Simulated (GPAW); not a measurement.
# The Pd L₃ absorption edge of LiPd in polarised light

LiPd (space group P6̄m2, No. 187), with a = 2.767 Å and c = 4.131 Å. The absorbing Pd atom has six Li at 2.61 Å and six Pd at 2.77 Å as nearest neighbours. GPAW gave the spectrum, with LDA and dipole transitions into the empty bands. One of the 24 atoms of the repeated cell carries a core hole, and the excited electron sits in the lowest empty state. Each line is drawn as a Gaussian of 2.25 eV full width that widens to 3.5 eV at 25 eV.

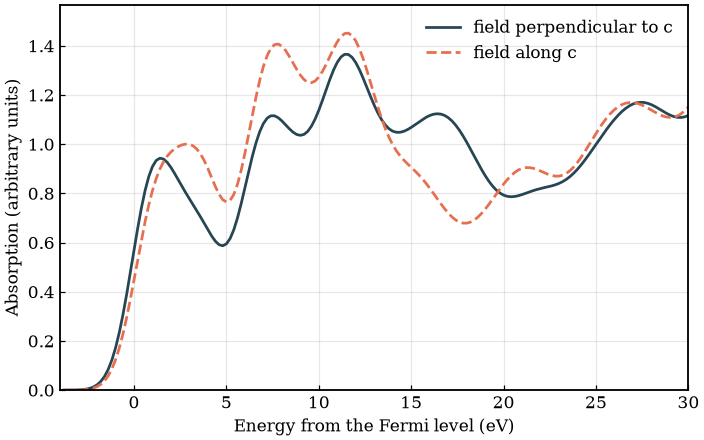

The highest maximum belongs to the field along c, at 11.5 eV; the curve for the field perpendicular to c peaks at 11.5 eV with 94 % of that height. Only the L₃ part is shown: the L₂ edge isn't added. Only 6.9 Å part a hole from its images, so a larger cell could change the shape somewhat.

Values given without a source come from calculations.

Wall times of the underlying runs (GPAW, LDA, LiPd, cutoff 500 eV), all on 4 MPI ranks of Arm Neoverse V2, shared host:

| run | atoms | k-mesh | spectrum's k-mesh | empty bands | core hole | wall time |
| --- | --- | --- | --- | --- | --- | --- |
| SCF | 2 | 10×10×6 | – | – | – | 6.4 s |
| core-level spectrum | 24 | 4×4×4 | 4×4×4 | 258 | XCH | 23 min |
